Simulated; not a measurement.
# Field-gradient calculation of C

System: C (P6₃/mmc, 4 atoms in the cell).
Method: DFT, PBE, PAW with the program's default frozen-core files, scalar-relativistic, no spin polarisation.

The structure derives from an entry of the Crystallography Open Database. Its volume is 1.02 times that of the source entry. It belongs to a series of runs on one base structure; here: volume scaled by 1.02, PAW files. Figures and captions count atoms from 1; the log counts them from 0 in places.

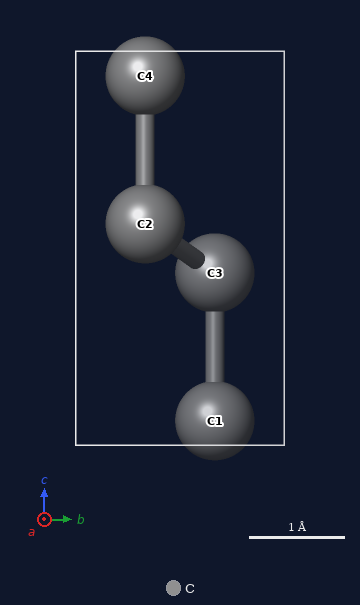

The structure (ball-and-stick view of the cell of the calculation, along the a axis; atoms are numbered from 1 in the order of the input).

The input
```yaml
crystal:
  lattice:
    - [2.5388019716, 0.0, 0.0]
    - [-1.2694009858, 2.1986670026, 0.0]
    - [0.0, 0.0, 4.1458762916]
  atoms:
    - { symbol: C, position: [0.3333333333, 0.6666666667, 0.0625] }
    - { symbol: C, position: [0.6666666667, 0.3333333333, 0.5625] }
    - { symbol: C, position: [0.3333333333, 0.6666666667, 0.4375] }
    - { symbol: C, position: [0.6666666667, 0.3333333333, 0.9375] }
kpoints:
  mp_grid: { grid: [16, 16, 9] }
scf:
  occupations: { method: fermi_dirac, width: 0.05 }
hamiltonian:
  xc: pbe
  pseudopotentials: { kind: paw }
output:
  forces: true
  stress: true
  eigenvalues: true
  efg: { contact_densities: true }
  write_density: true
  write_potential: true
  elf: true
  volumetric_format: npy
```

Run as:
```bash
dft run input.yaml --threads 1 --pin off --max-ram 4096MiB --backend cpu --events-out ev --progress --plain --runs-dir out
```

What the program printed
```
Engine: dft, x86_64-unknown-linux-gnu
Pseudopotentials: kind: paw
Pseudopotential: C, paw, valence charge 4, recommended cutoff 420 eV (normal), C.paw
Functional definition: PBE
  parameter kappa = 0.804
  parameter beta = 0.06672455060314922
  exchange = pbe_x(kappa = kappa, mu = beta*pi^2/3)
  correlation = pbe_c(beta = beta)
Crystal: 4 atoms, lattice volume = 23.142 Å³
Basis set: ecut = 420 eV, 451 PW (Γ), exchange–correlation on 36×36×60 points (8 copies of the dense FFT grid, shifted against one another)
Bands: 12, of which v1, the nominal top of the filled ones, is band 8 counted from 1 (7 counted from 0)
Symmetry: 24 space group operations
Space group: P63/mmc (ITA 194), of the structure as read, at distance tolerance 2.8e-5 Å
k-points: 150 of 2304
Non-local potential: C, projectors of the file, l = 0: 2, l = 1: 2, l = 2: 1
PAW form: soft (Blöchl's): semilocal exchange-correlation on the pseudo side does not see the compensation charge
PAW one-centre angular grid: C, 110 points (default); XC on 64 Gauss nodes
Initial density: superposition of atomic densities (neutral atoms: chi_scale 0, normalization atom), corrected by the library's trained network
Initial wavefunctions: pseudopotential atomic-orbital guess
Functional: x = pbe(κ = 0.804, μ = 0.2195149727645171), c = pbe(β = 0.06672455060314922)
SCF iter   1: F=—  HF=-1003.106545 eV  |F-HF|=—  |Δ(HF+E_count)|=         —  Δρ=3.22e-3  dr2=1.08e-3  ethr=1.77e-3  ⟨swp⟩=5.7  Hψ=10548  notcnv=0
preconditioner: auto → none  [insulator: Δε(μ)=3.537 eV  Ē_g=16.708 eV  σ=0.050 eV  W_gap=1.00  n_scr=2 (ndim 8)  ℏωp=30.9 eV  f_vac=0.000  D(μ)=0.00/eV (n_scr^D=0)  ε∞_Penn≈4.4]
SCF iter   2: F=—  HF=-1003.106341 eV  |F-HF|=—  |Δ(HF+E_count)|=   2.04e-4  Δρ=1.48e-3  dr2=1.81e-4  ethr=6.76e-6  ⟨swp⟩=2.0  Hψ=3661  notcnv=0
SCF iter   3: F=—  HF=-1003.106427 eV  |F-HF|=—  |Δ(HF+E_count)|=   8.58e-5  Δρ=2.05e-4  dr2=2.51e-6  ethr=1.13e-6  ⟨swp⟩=2.4  Hψ=2949  notcnv=0
SCF iter   4: F=—  HF=-1003.106424 eV  |F-HF|=—  |Δ(HF+E_count)|=   2.56e-6  Δρ=1.74e-5  dr2=6.18e-8  ethr=1.57e-8  ⟨swp⟩=2.5  Hψ=2994  notcnv=0
iter 5 did not close the SCF: its close was put off for the readings that it lacked (scf_convergence_deferred on its scf_iter line)
SCF iter   5: F=-1003.106424 eV  HF=-1003.106424 eV  |F-HF|=6.21e-10  |Δ(HF+E_count)|=   9.58e-9  Δρ=3.81e-6  dr2=2.33e-9  ethr=3.86e-10  ⟨swp⟩=2.4  Hψ=3053  notcnv=0
SCF iter   6: F=-1003.106424 eV  HF=-1003.106424 eV  |F-HF|=7.96e-12  |Δ(HF+E_count)|=  9.45e-10  Δρ=4.53e-7  dr2=2.63e-11  ethr=1.46e-11  ⟨swp⟩=4.8  Hψ=9111  notcnv=0
SCF 1 converged in 6 iterations: F = -1003.106424 eV  dr2 = 2.63e-11
  greatest PAW one-centre occupation: 0.642 electrons in one spin orbital (limit 2), on the C atom at site 3 (counted from 0), in its partial waves of l = 0
SCF converged after 6 iterations
Free energy (F): -1003.106424 eV
Harris-Foulkes:  -1003.106424 eV  (|F-HF|=7.96e-12)
Internal energy: -1003.106424 eV  (E = F + TS)
E sigma→0 (E₀):  -1003.106424 eV
Fermi energy:    14.986238 eV
--- Per-component energies (eV) ---
  E_band       = 65.737305
  E_kinetic    = 366.509478
  E_local      = -249.772028  (includes V_loc(G=0)·N_el)
  E_nonlocal   = 106.256977
  E_hartree    = 55.081513
  E_xc         = -194.221984
  E_vxc        = -241.073485  (∫ρ·V_xc dr)
  E_paw        = -396.641662  (= ΣΔE_a)
  E_vpaw       = -26.346748  (= ΣTr[D̂ρ^β])
  E_aug_tail   = 0.000039  (compensation charges beyond the density's cutoff)
  E_ewald      = -690.318757
  E_smearing   = -0.000000  (= −TS)
  E_closure    = -0.000000  (closes the sum)
  Σ components = -1003.106424   (vs F -1003.106424, Δ=0.00e0)
--- Forces (eV/Å), atoms counted from 1 ---
  atom   1  C     -0.00000000     0.00000000     0.03881947
  atom   2  C     -0.00000000    -0.00000000     0.03881947
  atom   3  C     -0.00000000     0.00000000    -0.03881947
  atom   4  C     -0.00000000    -0.00000000    -0.03881947
  max |Σ_I F_I| component: 1.25e-16 eV/Å
--- Stress (GPa, compression-positive) ---
      -13.182685      -0.000000      -0.000000
       -0.000000     -13.182685       0.000000
       -0.000000       0.000000      10.414548
  P = ⅓ Tr σ = -5.3169 GPa (-53.169 kbar)
--- PAW observables at the nuclei: V_zz in 10²¹ V/m², potentials from the cell's mean, atoms counted from 1 ---
  atom   1  C  V_zz =    +0.046303   η = 0.0000   by run symmetry: allowed
            electrostatic potential = -418.769901 V   contact ρ = 866.380925 e/Å³
  atom   2  C  V_zz =    +0.046303   η = 0.0000   by run symmetry: allowed
            electrostatic potential = -418.769901 V   contact ρ = 866.380925 e/Å³
  atom   3  C  V_zz =    +0.046303   η = 0.0000   by run symmetry: allowed
            electrostatic potential = -418.769901 V   contact ρ = 866.380925 e/Å³
  atom   4  C  V_zz =    +0.046303   η = 0.0000   by run symmetry: allowed
            electrostatic potential = -418.769901 V   contact ρ = 866.380925 e/Å³
--- Band table (eV; the first three rows and the last of 150) ---
  k-point 0: bands = ["-8.2756", "-2.5422", "-0.2332", "10.0271", "10.0271", "12.8032", "13.2447", "13.2447", "17.9773", "17.9773", "19.0270", "20.6369"]
  k-point 1: bands = ["-8.1910", "-3.1886", "0.5545", "10.0948", "10.0948", "12.2889", "13.0825", "13.0825", "18.1494", "18.1494", "19.2513", "20.6364"]
  k-point 2: bands = ["-7.9375", "-4.2609", "2.0467", "10.2951", "10.2951", "10.9963", "12.6681", "12.6681", "18.6028", "18.6028", "19.7066", "20.6293"]
  k-point 149: bands = ["-0.7887", "-0.3674", "0.8921", "1.3029", "3.7540", "4.4234", "8.9436", "9.1292", "20.8360", "20.9220", "21.6970", "23.5435"]
```

File rho_z.tsv
```
# z_ang	rho[e/angstrom^3]
# format = dft-planar-average/11
# lattice	2.538801972	0.000000000	0.000000000
# lattice	-1.269400986	2.198667003	0.000000000
# lattice	0.000000000	0.000000000	4.145876292
# sites	4
# site	6	0.000000000	1.465778002	0.259117268
# site	6	1.269400986	0.732889001	2.332055414
# site	6	0.000000000	1.465778002	1.813820878
# site	6	1.269400986	0.732889001	3.886759023
0.000000	1.081900e0
0.138196	1.032283e0
0.276392	9.071292e-1
0.414588	7.573989e-1
0.552784	6.209913e-1
0.690979	5.100561e-1
0.829175	4.296353e-1
0.967371	3.868884e-1
1.105567	3.868884e-1
1.243763	4.296353e-1
1.381959	5.100561e-1
1.520155	6.209913e-1
1.658351	7.573989e-1
1.796546	9.071292e-1
1.934742	1.032283e0
2.072938	1.081900e0
2.211134	1.032283e0
2.349330	9.071292e-1
2.487526	7.573989e-1
2.625722	6.209913e-1
2.763918	5.100561e-1
2.902113	4.296353e-1
3.040309	3.868884e-1
3.178505	3.868884e-1
3.316701	4.296353e-1
3.454897	5.100561e-1
3.593093	6.209913e-1
3.731289	7.573989e-1
3.869485	9.071292e-1
4.007680	1.032283e0
```

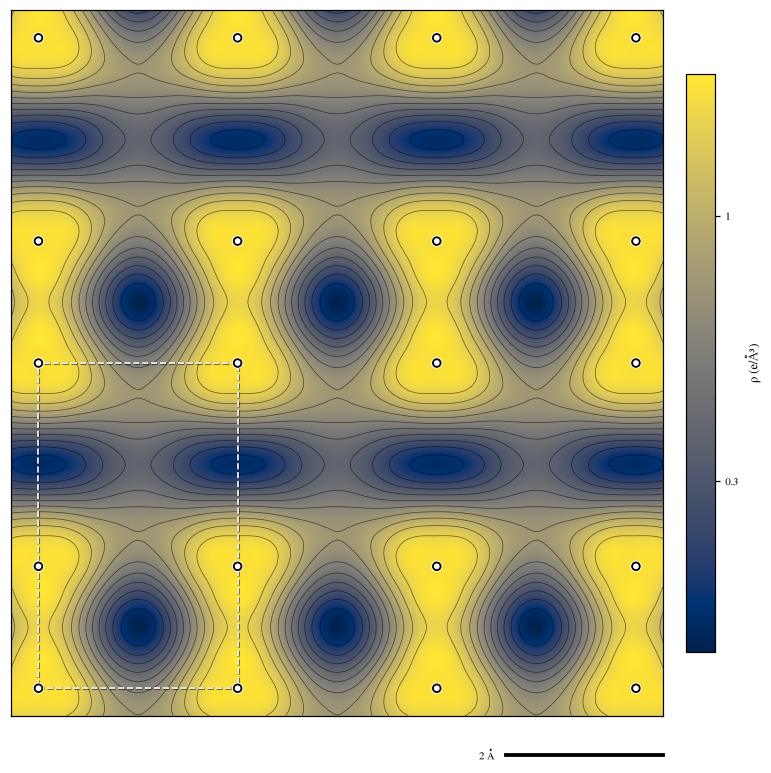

Valence electron density on the (010) plane of the conventional cell. Circles mark the nuclei in the plane (C). Atoms in the plane: C. C–C (1.55 Å): ρ at the midpoint is about 1.6 e/Å³. Away from the nuclei the density in this plane falls to 0.14 e/Å³ at its lowest. The fields are those of the smooth PAW valence density.

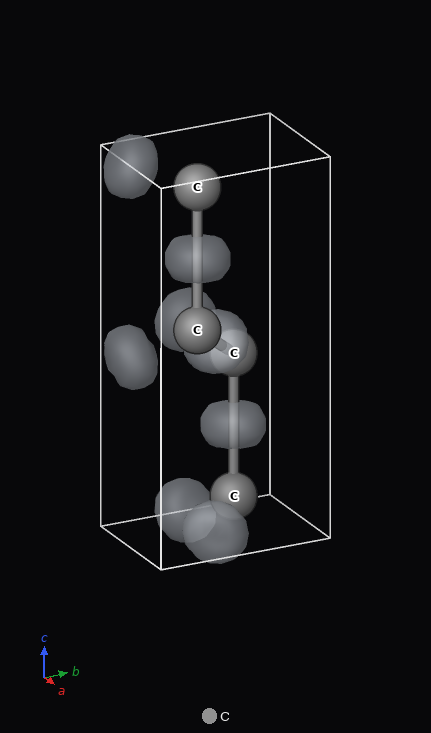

Isosurface of the electron localisation function at 0.85 (grey), seen slightly off an axis. Only the valence region is drawn (cores and ρ < 0.01 e/Å³ removed). Sticks mark near contacts. The outline is the cell set on symmetry axes. Values along the shortest contacts: C–C (1.55 Å): the ELF peaks at about 0.95 between the atoms, which marks a covalent bond.

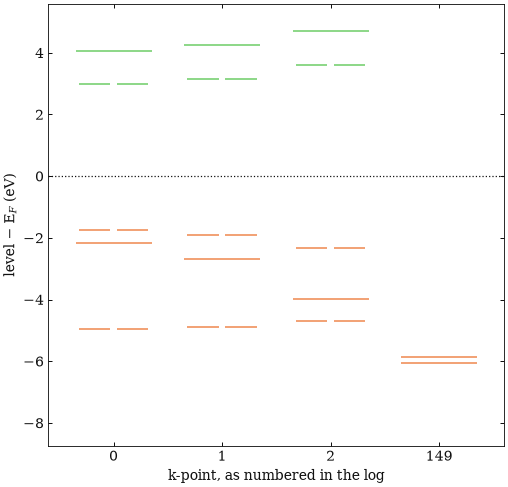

Kohn–Sham levels near the Fermi level (dotted) at the few k-points that the log prints; levels within 0.02 eV of each other stand side by side. Among these points the highest filled and lowest empty levels are 4.73 eV apart; the gap on the full mesh, 3.53 eV, has an edge at a point that isn't printed.

Results in brief

```tsv
quantity	value
outcome	converged
space group (tolerance 0.01 Å)	P6₃/mmc (194)
electrons treated	16
free energy	−1003.1064 eV
Fermi energy	14.986 eV
gap on the k-point mesh	3.53 eV
pressure	−5.32 GPa
field gradient V_zz (10²¹ V/m²)	C 0.0463, C 0.0463, C 0.0463, C 0.0463
largest force (length of the vector)	0.039 eV/Å
hardware	1 thread of Intel Xeon (Granite Rapids), 64 GiB of memory available, shared host
wall time	1.8 s
peak memory	0.37 GiB
```
